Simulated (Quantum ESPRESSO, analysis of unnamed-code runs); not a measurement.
# Vibrations at H_i in AlP (F-43m) from displaced atoms (Quantum ESPRESSO)

Aim: the highest vibrational modes at H_i in AlP (F-43m), charge +1, from forces under small displacements. Model: a cell of 54 host atoms with 1 H put in.

Main program and level: Quantum ESPRESSO 7.5; Quantum ESPRESSO plane-wave DFT, PBE, GBRV 1.5 PBE potentials; relaxation and finite-displacement force constants of a defect supercell.

## Step 1: Starting point

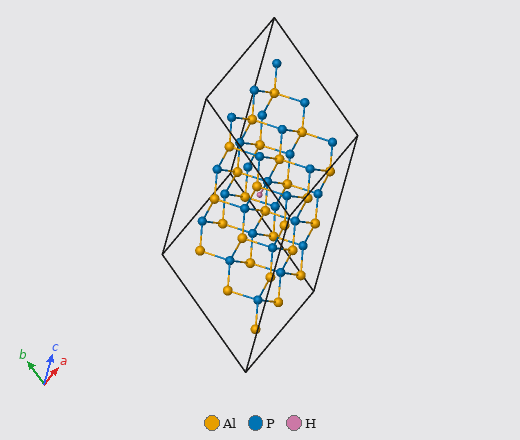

Start, viewed from a free direction; aluminium orange, phosphorus blue, hydrogen pink.

The cell holds 55 atoms: 27 Al, 27 P and 1 H. Cell: a = 11.679 Å, b = 11.679 Å, c = 11.679 Å, α = 60.0°, β = 60.0°, γ = 60.0°. It derives from AlP. Nearest the centre at fractional (0.467, 0.467, 0.266): H55 at 0.03 Å, P28 at 1.44 Å, Al33 at 2.31 Å, Al45 at 2.32 Å, Al27 at 2.34 Å, P44 at 2.84 Å, P26 at 2.84 Å, P32 at 2.85 Å. The cell carries charge +1.

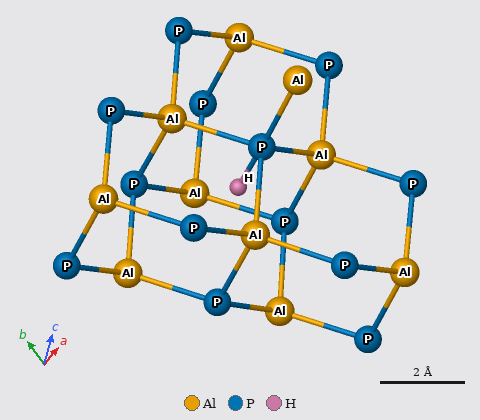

The atoms within 5 Å of the centre.

The host's cell was relaxed beforehand at this level; the supercell's shortest repeat is 11.7 Å, and it is sampled at the zone centre.

## Step 2: Relaxation

Harmonic modes want a structure without forces; the start is slightly displaced and has no symmetry.

File pw.in:

```
&CONTROL
  calculation = 'relax'
  prefix = 'pwscf'
  outdir = './tmp'
  pseudo_dir = './pseudo'
  tprnfor = .true.
  disk_io = 'low'
  nstep = 90
  forc_conv_thr = 0.00047
  etot_conv_thr = 0.0001
/
&SYSTEM
  ibrav = 0
  A = 11.67945543
  nat = 55
  ntyp = 3
  ecutwfc = 45
  ecutrho = 360
  nbnd = 116
  occupations = 'smearing'
  smearing = 'fd'
  degauss = 0.00073499
  tot_charge = 1
  nosym = .true.
/
&ELECTRONS
  conv_thr = 6d-08
  electron_maxstep = 100
  mixing_beta = 0.5
/
&IONS
  ion_dynamics = 'bfgs'
/
ATOMIC_SPECIES
Al    26.9815 al_pbe_v1.uspp.F.UPF
P     30.9738 p_pbe_v1.5.uspp.F.UPF
H      1.0080 h_pbe_v1.4.uspp.F.UPF
CELL_PARAMETERS alat
   0.0000000000    0.7071067810    0.7071067810
   0.7071067810    0.0000000000    0.7071067810
   0.7071067810    0.7071067810    0.0000000000
ATOMIC_POSITIONS alat
Al     0.0000015799    0.0003836808   -0.0003520770
P      0.1167073373    0.1172671935    0.1165775521
Al     0.2357795031    0.2374235074   -0.0006321440
P      0.3527565106    0.3541824978    0.1183094825
Al     0.4715399048    0.4702095145   -0.0000375683
P      0.5901486332    0.5875292674    0.1172634113
Al     0.2332605077   -0.0016561616    0.2333369081
P      0.3532514614    0.1162233405    0.3539017771
Al     0.4716058371    0.2354621837    0.2324699696
P      0.5885638040    0.3534911004    0.3536989139
Al     0.7051416177    0.4707909390    0.2344455420
P      0.8239191162    0.5906181698    0.3525162685
Al     0.4713627528    0.0011358276    0.4706549988
P      0.5891121913    0.1179930000    0.5893375662
Al     0.7055334339    0.2358000477    0.4731496663
P      0.8229709032    0.3546571012    0.5894089380
Al     0.9419851967    0.4739736685    0.4723834957
P      1.0591199170    0.5893513525    0.5899962970
Al    -0.0002424541    0.2365793264    0.2356168317
P      0.1187080805    0.3554008943    0.3526856331
Al     0.2359631526    0.4708094917    0.2358657120
P      0.3520286689    0.5885116500    0.3533014147
Al     0.4725588089    0.7085775970    0.2340024450
P      0.5882350865    0.8257887334    0.3509945129
Al     0.2351074083    0.2355773141    0.4730189131
P      0.3544387964    0.3531331482    0.5887822864
Al     0.4710831931    0.4733611993    0.4708548055
P      0.5888656321    0.5897084832    0.5891005445
Al     0.7068534076    0.7056759773    0.4713897236
P      0.8243882169    0.8264555766    0.5900944166
Al     0.4713735129    0.2365606664    0.7066702843
P      0.5906069035    0.3535464558    0.8257071529
Al     0.7054488784    0.4718497641    0.7049386095
P      0.8223439250    0.5888646092    0.8238021283
Al     0.9430197354    0.7099897364    0.7060385935
P      1.0598588367    0.8252217127    0.8255910913
Al    -0.0002265594    0.4711400430    0.4723066984
P      0.1185188509    0.5879280943    0.5891539577
Al     0.2357475795    0.7057524996    0.4717382337
P      0.3524515114    0.8262063427    0.5895031956
Al     0.4715192175    0.9420499798    0.4712521893
P      0.5866899324    1.0592070975    0.5897216483
Al     0.2329685279    0.4724918254    0.7048642580
P      0.3545252746    0.5881697735    0.8259583744
Al     0.4715727021    0.7051330139    0.7087110708
P      0.5911072446    0.8248733975    0.8246061187
Al     0.7069014628    0.9415566469    0.7085177030
P      0.8242606715    1.0605944273    0.8239390754
Al     0.4706004509    0.4697635300    0.9444235035
P      0.5890577551    0.5904961902    1.0606772843
Al     0.7062149540    0.7066872170    0.9420895329
P      0.8249681331    0.8244759535    1.0602749801
Al     0.9410385289    0.9417728039    0.9449333581
P      1.0597981023    1.0593063920    1.0610934018
H      0.5199504691    0.5162756876    0.6601006310
K_POINTS gamma
```

The run is started by

```console
> OMP_NUM_THREADS=1 mpirun -n 4 pw.x -in pw.in > pw.out
```

Output:

```text
[shortened: banners, details of potentials and solvers, and blank lines are left out]
     gamma-point specific algorithms are used
     bravais-lattice index     =            0
     lattice parameter (alat)  =      22.0710  a.u.
     unit-cell volume          =    7602.3767 (a.u.)^3
     number of atoms/cell      =           55
     number of atomic types    =            3
     number of electrons       =       216.00
     number of Kohn-Sham states=          116
     kinetic-energy cutoff     =      45.0000  Ry
     charge density cutoff     =     360.0000  Ry
     scf convergence threshold =      6.0E-08
     mixing beta               =       0.5000
     number of iterations used =            8  plain     mixing
     energy convergence thresh.=      1.0E-04
     force convergence thresh. =      4.7E-04
     Exchange-correlation=  SLA  PW   PBX  PBC
                           (   1   4   3   4   0   0   0)
     nstep                     =           90
     crystal axes: (cart. coord. in units of alat)
               a(1) = (   0.000000   0.707107   0.707107 )
               a(2) = (   0.707107   0.000000   0.707107 )
               a(3) = (   0.707107   0.707107   0.000000 )
     PseudoPot. # 1 for Al read from file:
     al_pbe_v1.uspp.F.UPF
     Pseudo is Ultrasoft + core correction, Zval =  3.0
[...]
PseudoPot. # 2 for P  read from file:
     p_pbe_v1.5.uspp.F.UPF
     Pseudo is Ultrasoft + core correction, Zval =  5.0
[...]
PseudoPot. # 3 for H  read from file:
     h_pbe_v1.4.uspp.F.UPF
     Pseudo is Ultrasoft, Zval =  1.0
     atomic species   valence    mass     pseudopotential
     Al                3.00    26.98150     Al( 1.00)
     P                 5.00    30.97380     P ( 1.00)
     H                 1.00     1.00800     H ( 1.00)
     No symmetry found
     site n.     atom                  positions (alat units)
         1        Al     tau(   1) = (   0.0000016   0.0003837  -0.0003521  )
         2        P      tau(   2) = (   0.1167073   0.1172672   0.1165776  )
         3        Al     tau(   3) = (   0.2357795   0.2374235  -0.0006321  )
         4        P      tau(   4) = (   0.3527565   0.3541825   0.1183095  )
[...]
number of k points=     1  Fermi-Dirac smearing, width (Ry)=  0.0007
                       cart. coord. in units 2pi/alat
        k(    1) = (   0.0000000   0.0000000   0.0000000), wk =   2.0000000
     Dense  grid:   438688 G-vectors     FFT dimensions: ( 135, 135, 135)
     Smooth grid:   155022 G-vectors     FFT dimensions: (  96,  96,  96)
     starting charge     216.9291, renormalised to     216.0000
     Self-consistent Calculation
     iteration #  1     ecut=    45.00 Ry     beta= 0.50
     total energy              =    -602.71508452 Ry
     estimated scf accuracy    <       3.21047758 Ry
     iteration #  2     ecut=    45.00 Ry     beta= 0.50
     total energy              =    -603.16603614 Ry
     estimated scf accuracy    <       0.43519621 Ry
     iteration #  3     ecut=    45.00 Ry     beta= 0.50
     total energy              =    -603.22648561 Ry
     estimated scf accuracy    <       0.28494717 Ry
[...]
estimated scf accuracy    <       0.00000281 Ry
[... 224 further cycles ...]
     iteration #  5     ecut=    45.00 Ry     beta= 0.50
     total energy              =    -603.33974479 Ry
     estimated scf accuracy    <          8.5E-09 Ry
     iteration #  6     ecut=    45.00 Ry     beta= 0.50
     total energy              =    -603.33974479 Ry
     estimated scf accuracy    <          2.3E-09 Ry
     iteration #  7     ecut=    45.00 Ry     beta= 0.50
     End of self-consistent calculation
          k = 0.0000 0.0000 0.0000 ( 19391 PWs)   bands (ev):
    -6.6416  -6.0847  -5.5512  -5.4916  -5.4915  -5.4241  -5.4239  -5.4017
    -5.3750  -5.2012  -5.0863  -5.0860  -5.0455  -5.0452  -5.0053  -4.5482
    -4.4897  -4.4895  -4.3802  -4.3725  -4.3721  -4.3718  -4.3558  -4.3549
    -4.3299  -4.3295  -4.3007  -0.2990  -0.1247  -0.1235  -0.0777  -0.0271
[...]
the Fermi energy is     5.8327 ev
!    total energy              =    -603.33974479 Ry
     estimated scf accuracy    <          1.2E-10 Ry
     smearing contrib. (-TS)   =       0.00000000 Ry
     internal energy E=F+TS    =    -603.33974479 Ry
     The total energy is F=E-TS. E is the sum of the following terms:
     one-electron contribution =      86.12810224 Ry
     hartree contribution      =      53.98772127 Ry
     xc contribution           =    -276.76679817 Ry
     ewald contribution        =    -466.68877012 Ry
     convergence has been achieved in   7 iterations
     Forces acting on atoms (cartesian axes, Ry/au):
     atom    1 type  1   force =     0.00007416   -0.00004271   -0.00010933
     atom    2 type  2   force =     0.00006802    0.00026908    0.00055043
     atom    3 type  1   force =    -0.00026318   -0.00010342    0.00043332
     atom    4 type  2   force =     0.00017111    0.00021275   -0.00025347
[...]
Total force =     0.002507     Total SCF correction =     0.000017
     Energy error            =      1.4E-05 Ry
     Gradient error          =      5.5E-04 Ry/Bohr
     number of scf cycles    =  29
     number of bfgs steps    =  28
     energy             old  =    -603.3397308848 Ry
     energy             new  =    -603.3397447904 Ry
     CASE: energy            _new < energy            _old
     new trust radius        =       0.0035570204 bohr
     new conv_thr            =       0.0000000006 Ry
ATOMIC_POSITIONS (alat)
Al               0.0006157052        0.0012742745       -0.0020623692
P                0.1177921818        0.1181184585        0.1172653513
Al               0.2361639599        0.2364634083       -0.0003518548
P                0.3535772910        0.3541863331        0.1171556928
[...]
Self-consistent Calculation
     iteration #  1     ecut=    45.00 Ry     beta= 0.50
     total energy              =    -603.33975406 Ry
     estimated scf accuracy    <       0.00000440 Ry
     iteration #  2     ecut=    45.00 Ry     beta= 0.50
     total energy              =    -603.33975469 Ry
     estimated scf accuracy    <       0.00000125 Ry
     iteration #  3     ecut=    45.00 Ry     beta= 0.50
     total energy              =    -603.33975497 Ry
     estimated scf accuracy    <       0.00000028 Ry
[...]
estimated scf accuracy    <       0.00000003 Ry
     iteration #  5     ecut=    45.00 Ry     beta= 0.50
     total energy              =    -603.33975507 Ry
     estimated scf accuracy    <          5.9E-09 Ry
     iteration #  6     ecut=    45.00 Ry     beta= 0.50
     total energy              =    -603.33975507 Ry
     estimated scf accuracy    <          9.8E-10 Ry
     iteration #  7     ecut=    45.00 Ry     beta= 0.50
     End of self-consistent calculation
          k = 0.0000 0.0000 0.0000 ( 19391 PWs)   bands (ev):
    -6.6411  -6.0839  -5.5512  -5.4916  -5.4913  -5.4243  -5.4241  -5.4018
    -5.3752  -5.2010  -5.0862  -5.0859  -5.0455  -5.0451  -5.0060  -4.5483
    -4.4897  -4.4895  -4.3799  -4.3727  -4.3723  -4.3719  -4.3553  -4.3547
    -4.3303  -4.3299  -4.3010  -0.2988  -0.1243  -0.1231  -0.0767  -0.0278
[...]
the Fermi energy is     5.8326 ev
!    total energy              =    -603.33975507 Ry
     estimated scf accuracy    <          1.4E-10 Ry
     smearing contrib. (-TS)   =       0.00000000 Ry
     internal energy E=F+TS    =    -603.33975507 Ry
     The total energy is F=E-TS. E is the sum of the following terms:
     one-electron contribution =      86.13547367 Ry
     hartree contribution      =      53.98396683 Ry
     xc contribution           =    -276.76668300 Ry
     ewald contribution        =    -466.69251257 Ry
     convergence has been achieved in   7 iterations
     Forces acting on atoms (cartesian axes, Ry/au):
     atom    1 type  1   force =     0.00009322    0.00008680    0.00006756
     atom    2 type  2   force =    -0.00001998    0.00002595    0.00035881
     atom    3 type  1   force =    -0.00016973   -0.00016255    0.00021644
     atom    4 type  2   force =     0.00018972    0.00019851   -0.00022980
[...]
Total force =     0.002222     Total SCF correction =     0.000022
     Energy error            =      1.0E-05 Ry
     Gradient error          =      4.3E-04 Ry/Bohr
     bfgs converged in  30 scf cycles and  29 bfgs steps
     (criteria: energy <  1.0E-04 Ry, force <  4.7E-04 Ry/Bohr)
     End of BFGS Geometry Optimization
     Final energy             =    -603.3397550707 Ry
Begin final coordinates
ATOMIC_POSITIONS (alat)
Al               0.0006157052        0.0012742745       -0.0020623692
P                0.1177921818        0.1181184585        0.1172653513
Al               0.2361639599        0.2364634083       -0.0003518548
P                0.3535772910        0.3541863331        0.1171556928
[...]
End final coordinates
   JOB DONE.
```

It took 20 min on 4 MPI ranks of Arm Neoverse V1, shared host; peak memory 2.4 GiB; 79 min of CPU time.

The steps of the relaxation (22 of 30):

| step | energy less that of the first step (eV) |
| --- | --- |
| 0 | 0.0000 |
| 1 | -0.3552 |
| 3 | -0.7297 |
| 4 | -0.7623 |
| 6 | -0.8362 |
| 7 | -0.8557 |
| 8 | -0.8728 |
| 10 | -0.9151 |
| 11 | -0.9335 |
| 12 | -0.9429 |
| 14 | -0.9580 |
| 15 | -0.9635 |
| 17 | -0.9728 |
| 18 | -0.9785 |
| 19 | -0.9820 |
| 21 | -0.9859 |
| 22 | -0.9870 |
| 23 | -0.9878 |
| 25 | -0.9887 |
| 26 | -0.9890 |
| 28 | -0.9895 |
| 29 | -0.9896 |

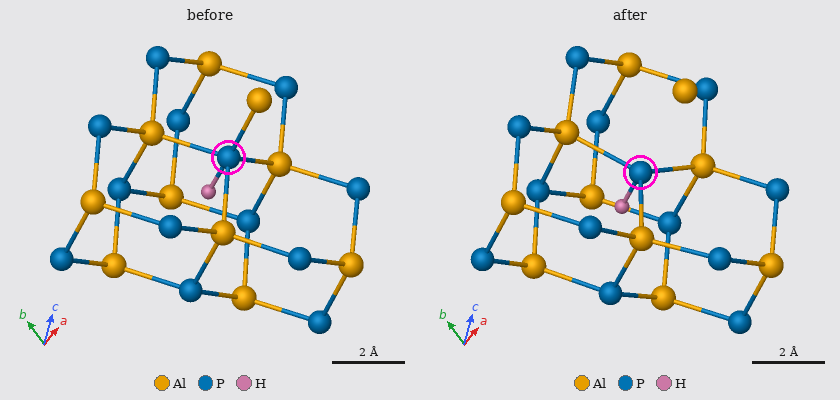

Before and after: the atoms that start within 5 Å of the centre. P28, which moves most, is ringed if it is among them. Bonds to atoms that aren't drawn are left out.

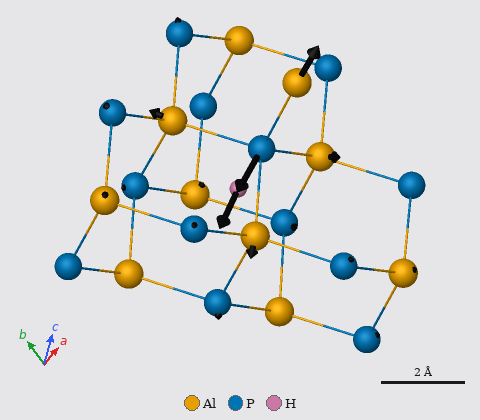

Displacements in the relaxation near the centre, exaggerated; the longest in the cell stands for 0.57 Å.

The atoms that moved most (Å):

```
atom      dx      dy      dz  length
 P28  -0.325  -0.333   0.325   0.568
 H55  -0.336  -0.295   0.315   0.546
Al29   0.258   0.274  -0.261   0.458
Al33   0.104  -0.081   0.099   0.165
Al27  -0.078  -0.099  -0.082   0.150
Al45  -0.082   0.106   0.055   0.145
 P44  -0.053   0.036   0.021   0.067
 P26  -0.052  -0.031  -0.022   0.064
```

First to last step the energy falls by 0.990 eV; the largest move, 0.57 Å, is that of P28.

## Step 3: Displaced atoms

Forces at +u and −u give one row of force constants by a central difference; the threshold is tighter, since small differences of forces are read.

8 atoms, the light atom and those nearest to it (P26, Al27, P28, P32, Al33, P44, Al45 and H55) are moved by ±0.015 Å along x, y and z, one at a time: 48 runs. The first:

File pw.in:

```
&CONTROL
  calculation = 'scf'
  prefix = 'pwscf'
  outdir = './tmp'
  pseudo_dir = './pseudo'
  tprnfor = .true.
  disk_io = 'low'
/
&SYSTEM
  ibrav = 0
  A = 11.67945543
  nat = 55
  ntyp = 3
  ecutwfc = 45
  ecutrho = 360
  nbnd = 116
  occupations = 'smearing'
  smearing = 'fd'
  degauss = 0.00073499
  tot_charge = 1
  nosym = .true.
/
&ELECTRONS
  conv_thr = 1d-09
  electron_maxstep = 100
  mixing_beta = 0.5
  startingpot = 'file'
  startingwfc = 'file'
/
ATOMIC_SPECIES
Al    26.9815 al_pbe_v1.uspp.F.UPF
P     30.9738 p_pbe_v1.5.uspp.F.UPF
H      1.0080 h_pbe_v1.4.uspp.F.UPF
CELL_PARAMETERS alat
   0.0000000000    0.7071067810    0.7071067810
   0.7071067810    0.0000000000    0.7071067810
   0.7071067810    0.7071067810    0.0000000000
ATOMIC_POSITIONS alat
Al     0.0006157052    0.0012742745   -0.0020623692
P      0.1177921818    0.1181184585    0.1172653512
[... 23 atom lines left out ...]
P      0.3512704065    0.3504812222    0.5868992449
Al     0.4643937760    0.4649153998    0.4638445397
P      0.5610760570    0.5611707621    0.6169368448
[... 4 atom lines left out ...]
Al     0.7143518831    0.4649009039    0.7133913094
[... 11 atom lines left out ...]
Al     0.4645409222    0.7142209421    0.7134008659
[... 9 atom lines left out ...]
H      0.4912033954    0.4910291781    0.6870284568
K_POINTS gamma
```

Output:

```text
[shortened: banners, details of potentials and solvers, and blank lines are left out]
[banner, memory and clock lines left out]
     gamma-point specific algorithms are used
     bravais-lattice index     =            0
     lattice parameter (alat)  =      22.0710  a.u.
     unit-cell volume          =    7602.3767 (a.u.)^3
     number of atoms/cell      =           55
     number of atomic types    =            3
     number of electrons       =       216.00
     number of Kohn-Sham states=          116
     kinetic-energy cutoff     =      45.0000  Ry
     charge density cutoff     =     360.0000  Ry
     scf convergence threshold =      1.0E-09
     mixing beta               =       0.5000
     number of iterations used =            8  plain     mixing
     Exchange-correlation=  SLA  PW   PBX  PBC
                           (   1   4   3   4   0   0   0)
     crystal axes: (cart. coord. in units of alat)
               a(1) = (   0.000000   0.707107   0.707107 )
[...]
The initial density is read from file :
     ./tmp/pwscf.save/charge-density
     Self-consistent Calculation
     iteration #  1     ecut=    45.00 Ry     beta= 0.50
     total energy              =    -603.33757288 Ry
     estimated scf accuracy    <       0.00649450 Ry
     iteration #  2     ecut=    45.00 Ry     beta= 0.50
[...]
total energy              =    -603.33966025 Ry
     estimated scf accuracy    <          1.2E-09 Ry
     iteration # 10     ecut=    45.00 Ry     beta= 0.50
[...]
k = 0.0000 0.0000 0.0000 ( 19391 PWs)   bands (ev):
    -6.6416  -6.0844  -5.5516  -5.4917  -5.4907  -5.4250  -5.4239  -5.4022
[...]
the Fermi energy is     5.8325 ev
!    total energy              =    -603.33966025 Ry
     estimated scf accuracy    <          2.3E-10 Ry
[...]
convergence has been achieved in  10 iterations
     Forces acting on atoms (cartesian axes, Ry/au):
     atom    1 type  1   force =    -0.00000483    0.00017102    0.00005922
[...]
Total force =     0.008295     Total SCF correction =     0.000026
```

Elapsed: 45 s, on 4 MPI ranks; peak memory 2.1 GiB; 3 min of CPU time.

Force on H55 when it is itself moved (eV/Å):

| move | Fx | Fy | Fz |
| --- | --- | --- | --- |
| −x | 0.1097 | 0.0912 | -0.0901 |
| +x | -0.1157 | -0.0957 | 0.0966 |
| −y | 0.0889 | 0.1126 | -0.0904 |
| +y | -0.0980 | -0.1141 | 0.0970 |
| −z | -0.0979 | -0.0960 | 0.1151 |
| +z | 0.0889 | 0.0915 | -0.1115 |

The 48 runs took 33 min together.

## Step 4: The modes

The force constants among the moved atoms are symmetrised, corrected on the diagonal by the sum over all atoms, weighted by the masses and diagonalised.

Frequencies (cm⁻¹): 116, 160, 160, 221, 222, 222, 291, 301, 302, 326, 326, 334, 340, 348, 348, 368, 390, 390, 402, 402, 406, 600, 601, 2360.

The highest, neighbours within 1.3 cm⁻¹ together:

```csv
mode (cm⁻¹),modes,mostly on,share
2360,1,H55,0.97
601,2,H55,0.97
406,1,3 Al atoms,0.58
402,2,3 Al atoms,0.54
390,2,3 Al atoms,0.51
368,1,3 Al atoms,0.60
348,2,3 Al atoms,0.87
340,1,3 P atoms,0.65
```

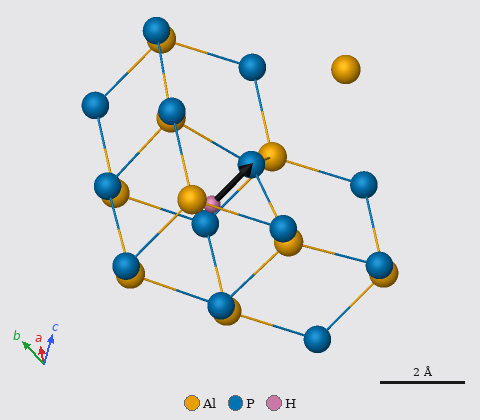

Displacements in the mode at 2360 cm⁻¹; arrows are exaggerated. Bonds to atoms that aren't drawn are left out.

With one mass changed (modes that lie mostly on that atom and can be followed):

| atom | new mass (u) | mode (cm⁻¹) | with the new mass (cm⁻¹) | old over new |
| --- | --- | --- | --- | --- |
| H55 | 2.014 | 2360 | 1695 | 1.392 |
| H55 | 2.014 | 601 | 442 | 1.360 |
| H55 | 2.014 | 600 | 442 | 1.360 |

## Step 5: What came out

```yaml
atoms_displaced: 8
highest_modes: 2360, 601 (2 modes), 406, 402 (2 modes) cm⁻¹
highest_mode_lies_on: H55, share 0.97
```

The highest mode lies at 2360 cm⁻¹, with a share of 0.97 on H55. In the relaxed cell the nearest neighbours of H55 are P28 at 1.42 Å, P32 at 2.60 Å and P26 at 2.60 Å. A mass of 2.01 u on H55 moves the 2360 cm⁻¹ mode to 1695 cm⁻¹, a ratio of 1.392 against 1.414 for the atom alone on a fixed wall. The host's spectrum isn't part of this session; modes inside it are discrete here only because the other atoms are held. The runs told in this session's steps took 53 min of wall time together, on 4 MPI ranks. Limits: harmonic modes at zero temperature, one cell at the zone centre, and PBE's own bond lengths, which move frequencies by a few per cent; hydrogen in a bridge or a short hydrogen bond is strongly anharmonic, and modes on the outer displaced atoms depend on the cut.

[Logs are printed without paths, hosts, clocks, repeated set-up lines and the standing remarks that a program may print on its own settings, such as how far it seeks lower states.]

[Hosts, paths, dates, database ids (printed as entryN), source tags and the programs' standing remarks are cut or masked in the printed files.]
